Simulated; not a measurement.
# CHSi (doublet): one geometry, many settings at distance Si1–H3 = 4.045 Å

What do other methods and options give for CHSi (doublet) at this geometry, and how long do they take?

Computed with an electronic-structure code, Gaussian basis. Level: the settings change from run to run.

24 further runs of the same task are left out: 5 for a known fault of the program, 16 that didn't finish, 3 set aside as unsound or not needed.

### Step 1. The geometry

The geometry derives from a PBE0/def2-TZVP stationary point (not a proven minimum). One bond is set to the value named and the two fragments are kept rigid.

3 atoms, charge 0, spin multiplicity 2.

Atoms are counted from 1 here; the program's logs count them from 0.

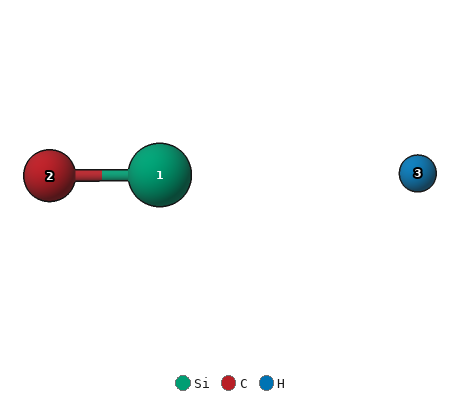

The structure; silicon teal, carbon red, hydrogen blue; atoms are numbered from 1 in the order of the file.

### Step 2. CCSDT(Q)/B on UHF/STO-3G

Input file in.yaml:

```yaml
crystal:
  periodic: [false, false, false]
  atoms:
    - {symbol: Si, position_ang: [0.000000, 0.000000, 0.772910]}
    - {symbol: C, position_ang: [0.000000, 0.000000, 2.499180]}
    - {symbol: H, position_ang: [0.000000, 0.000000, -3.272090]}
basis:
  gaussian: {orbitals: STO-3G}
magnetization: {spin_polarized: true, initial_magnetization: 1}
correlation: {method: ccsdt_q_b, electrons: all}
```

Command:

```console
dft run in.yaml --threads 1 --pin off --events-out ev --progress --plain --max-ram 2393MiB
```

Log, shortened:

```text
Functional definition: HF
  name "HF"
  cite "Fock, Z. Phys. 61, 126 (1930) doi:10.1007/BF01340294"
  parent pbe
[...]
237 factors; integrals over basis functions are off by at most 2.7e-8 eV
[...]
mean field -8796.34563840 eV, -323.2597398340 hartree, gradient 1.6e-6 eV, S^2 2.414744; 36 other end points of the search recorded, 0 dependent functions left out
determinant -8796.34563840 eV, -323.2597398340 hartree, with singles and doubles -8798.57756045 eV, -323.3417614563 hartree
determinant -8795.16380453 eV, -323.2163082405 hartree, with singles and doubles -8798.11886495 eV, -323.3249047076 hartree
determinant -8795.16364922 eV, -323.2163025329 hartree, with singles and doubles -8798.11888887 eV, -323.3249055869 hartree
determinant -8795.09147953 eV, -323.2136503457 hartree, with singles and doubles -8798.21889894 eV, -323.3285808890 hartree
determinant -8794.92898663 eV, -323.2076788417 hartree, with singles and doubles -8797.39876919 eV, -323.2984416766 hartree
determinant -8794.92734594 eV, -323.2076185473 hartree, with singles and doubles -8797.39782490 eV, -323.2984069747 hartree
determinant -8794.82461938 eV, -323.2038434161 hartree, with singles and doubles -8797.30741863 eV, -323.2950846054 hartree
determinant -8794.82321925 eV, -323.2037919620 hartree, with singles and doubles -8798.06760107 eV, -323.3230207951 hartree
[...]
determinant -8795.16380453 eV, -323.2163082405 hartree, with singles and doubles -8798.21511336 eV, -323.3284417716 hartree
determinant -8795.16364922 eV, -323.2163025329 hartree, with singles and doubles -8798.21513001 eV, -323.3284423834 hartree
determinant -8795.09147953 eV, -323.2136503457 hartree, with singles and doubles -8798.55915483 eV, -323.3410850626 hartree
determinant -8794.82321925 eV, -323.2037919620 hartree, with singles and doubles -8798.18228055 eV, -323.3272351880 hartree
determinant -8794.82202874 eV, -323.2037482117 hartree, with singles and doubles -8798.18154902 eV, -323.3272083048 hartree
determinant -8794.74304961 eV, -323.2008457824 hartree, with singles and doubles -8798.23929563 eV, -323.3293304537 hartree
determinant -8794.69438015 eV, -323.1990572125 hartree, with singles and doubles -8798.17406020 eV, -323.3269330958 hartree
determinant -8795.03921562 eV, -323.2117296825 hartree, with singles and doubles -8798.51756602 eV, -323.3395567018 hartree
determinant -8794.95363420 eV, -323.2085846232 hartree, with singles and doubles -8798.59337014 eV, -323.3423424520 hartree
determinant -8794.95363420 eV, -323.2085846232 hartree, with singles and doubles -8798.57966143 eV, -323.3418386660 hartree
reference -8796.34563840 eV, -323.2597398340 hartree; 11, 10 occupied and 4, 5 virtual orbitals, 237 factors
second order -1.10050735 eV of doubles, -0.00000000 eV of singles
cycle   1  -1.36611865 eV  change   -2.7e-1 eV  update   8.7e-2
[...]
cycle  35  -2.35856045 eV  change   -1.0e-6 eV  update   2.4e-7
perturbative correction -0.01590050 eV, -0.0005843324 hartree
Total energy: -8798.72009934 eV, -323.3469996641 hartree
```

Wall time 13 s (1 thread of Arm Neoverse V1, shared host); peak memory 0.4 GiB.

From the report: ⟨S²⟩ of the determinant 2.415 (pure doublet: 0.75); correlation -2.3745 eV; T1 0.064; largest double amplitude 0.27. The determinant is far from a pure spin state, so its energy mixes those of several spin states (harmless only where they are near-degenerate, as at dissociation).

### Step 3. BCCD(T) on UHF/6-31G

in.yaml, as its differences from that of step 2:

```diff
@@ -7,4 +7,4 @@
 basis:
-  gaussian: {orbitals: STO-3G}
+  gaussian: {orbitals: 6-31G}
 magnetization: {spin_polarized: true, initial_magnetization: 1}
-correlation: {method: ccsdt_q_b, electrons: all}
+correlation: {method: bccd_t, electrons: all, diis_vectors: 1}
```

Same command.

Log, shortened:

```text
Functional definition: HF
  name "HF"
  cite "Fock, Z. Phys. 61, 126 (1930) doi:10.1007/BF01340294"
  parent pbe
[...]
300 factors; integrals over basis functions are off by at most 9.5e-5 eV
[...]
mean field -8900.10211306 eV, -327.0727199492 hartree, gradient 2.3e-6 eV, S^2 2.315382; 33 other end points of the search recorded, 0 dependent functions left out
determinant -8900.10211306 eV, -327.0727199492 hartree, with singles and doubles -8903.14391898 eV, -327.1845042547 hartree
determinant -8899.21712456 eV, -327.0401972215 hartree, with singles and doubles -8902.20528607 eV, -327.1500101314 hartree
determinant -8899.21140325 eV, -327.0399869674 hartree, with singles and doubles -8902.20026515 eV, -327.1498256161 hartree
determinant -8899.10890987 eV, -327.0362204050 hartree, with singles and doubles -8902.71561617 eV, -327.1687644168 hartree
[...]
determinant -8898.99473889 eV, -327.0320246988 hartree, with singles and doubles -8902.72920630 eV, -327.1692638449 hartree
determinant -8898.94908926 eV, -327.0303471060 hartree, with singles and doubles -8902.80767929 eV, -327.1721476740 hartree
determinant -8898.76319739 eV, -327.0235157059 hartree, with singles and doubles -8902.76215988 eV, -327.1704748668 hartree
determinant -8898.71298647 eV, -327.0216704885 hartree, with singles and doubles -8902.73252497 eV, -327.1693858039 hartree
determinant -8898.70259952 eV, -327.0212887753 hartree, with singles and doubles -8902.73363838 eV, -327.1694267209 hartree
reference -8900.10211306 eV, -327.0727199492 hartree; 11, 10 occupied and 13, 14 virtual orbitals, 300 factors
second order -2.00812413 eV of doubles, -0.00000000 eV of singles
cycle   1  -3.08015701 eV  change   -1.4e-2 eV  update   6.8e-2
[...]
cycle  23  -3.01229764 eV  change    2.6e-6 eV  update   4.1e-6
perturbative correction -0.18017484 eV, -0.0066213033 hartree
Total energy: -8903.29458555 eV, -327.1900411491 hartree
```

Run time: 11 s. Hardware: 1 thread of Arm Neoverse V1, shared host.

From the report: ⟨S²⟩ of the determinant 2.315 (pure doublet: 0.75); correlation -3.1925 eV; largest double amplitude 0.16. The determinant is far from a pure spin state, so its energy mixes those of several spin states (harmless only where they are near-degenerate, as at dissociation).

### Step 4. MP2 on UHF/6-31G

in.yaml, as its differences from that of step 3:

```diff
@@ -9,2 +9,2 @@
 magnetization: {spin_polarized: true, initial_magnetization: 1}
-correlation: {method: bccd_t, electrons: all, diis_vectors: 1}
+correlation: {method: mp2, electrons: outside_noble_gas}
```

Same command.

Log, shortened:

```text
Functional definition: HF
  name "HF"
  cite "Fock, Z. Phys. 61, 126 (1930) doi:10.1007/BF01340294"
  parent pbe
[...]
300 factors; integrals over basis functions are off by at most 9.5e-5 eV
[...]
mean field -8900.10211306 eV, -327.0727199492 hartree, gradient 2.3e-6 eV, S^2 2.315382; 17 other end points of the search recorded, 0 dependent functions left out
6 core orbitals not correlated: weight in the atoms' cores, before any rotation towards them, 1.000 or more for the frozen orbitals, at most 0.000 for the correlated occupied ones
reference -8900.10211306 eV, -327.0727199492 hartree; 5, 4 occupied and 13, 14 virtual orbitals, 300 factors
second order -1.87582286 eV of doubles, -0.00000000 eV of singles
Total energy: -8901.97793592 eV, -327.1416551678 hartree
```

Run time: 1 s. Hardware: 1 thread of Arm Neoverse V1, shared host.

From the report: ⟨S²⟩ of the determinant 2.315 (pure doublet: 0.75). The determinant is far from a pure spin state, so its energy mixes those of several spin states (harmless only where they are near-degenerate, as at dissociation).

### Step 5. CCSDT(Q)/B on UHF/6-31G

in.yaml, as its differences from that of step 4:

```diff
@@ -7,4 +7,6 @@
 basis:
-  gaussian: {orbitals: 6-31G}
+  gaussian: {orbitals: 6-31G, fitting: {mean_field: def2-universal-jkfit}}
 magnetization: {spin_polarized: true, initial_magnetization: 1}
-correlation: {method: mp2, electrons: outside_noble_gas}
+correlation: {method: ccsdt_q_b, electrons: outside_noble_gas}
+accuracy: high
+output: {forces: true}
```

Same command.

Log, shortened:

```text
Functional definition: HF
  name "HF"
  cite "Fock, Z. Phys. 61, 126 (1930) doi:10.1007/BF01340294"
  parent pbe
[...]
221 factors; integrals over basis functions are off by at most 2.0e-1 eV
[...]
mean field -8900.10182219 eV, -327.0727092597 hartree, gradient 2.5e-8 eV, S^2 2.315419; 37 other end points of the search recorded, 0 dependent functions left out
determinant -8900.10182219 eV, -327.0727092597 hartree, with singles and doubles -8903.02107086 eV, -327.1799896696 hartree
determinant -8899.21690780 eV, -327.0401892556 hartree, with singles and doubles -8902.08663678 eV, -327.1456498508 hartree
determinant -8899.21113073 eV, -327.0399769523 hartree, with singles and doubles -8902.08157902 eV, -327.1454639813 hartree
determinant -8899.10847766 eV, -327.0362045216 hartree, with singles and doubles -8902.59359864 eV, -327.1642803552 hartree
[...]
6 core orbitals not correlated: weight in the atoms' cores, before any rotation towards them, 1.000 or more for the frozen orbitals, at most 0.000 for the correlated occupied ones
reference -8900.10182219 eV, -327.0727092597 hartree; 5, 4 occupied and 13, 14 virtual orbitals, 221 factors
second order -1.87578370 eV of doubles, -0.00000000 eV of singles
cycle   1  -2.22077217 eV  change   -3.4e-1 eV  update   9.7e-2
[...]
cycle  75  -3.10306824 eV  change   3.6e-10 eV  update   1.1e-9
perturbative correction -0.01933635 eV, -0.0007105979 hartree
[...]
Total energy: -8903.22422678 eV, -327.1874555119 hartree
Atom 0 at     0.000000     0.000000     0.772910 Å, force    -0.000000    -0.000000    -2.175117 eV/Å
Atom 1 at     0.000000     0.000000     2.499180 Å, force     0.000000     0.000000     2.173462 eV/Å
Atom 2 at     0.000000     0.000000    -3.272090 Å, force    -0.000000    -0.000000     0.001655 eV/Å
Dipole moment:    -0.000000    -0.000000    -0.183941 e Å
```

Run time: 25 s. Hardware: 1 thread of Arm Neoverse V1, shared host.

From the report: ⟨S²⟩ of the determinant 2.315 (pure doublet: 0.75); correlation -3.1224 eV; T1 0.097; largest double amplitude 0.20. The determinant is far from a pure spin state, so its energy mixes those of several spin states (harmless only where they are near-degenerate, as at dissociation).

(Continued in part 2 of 2.)
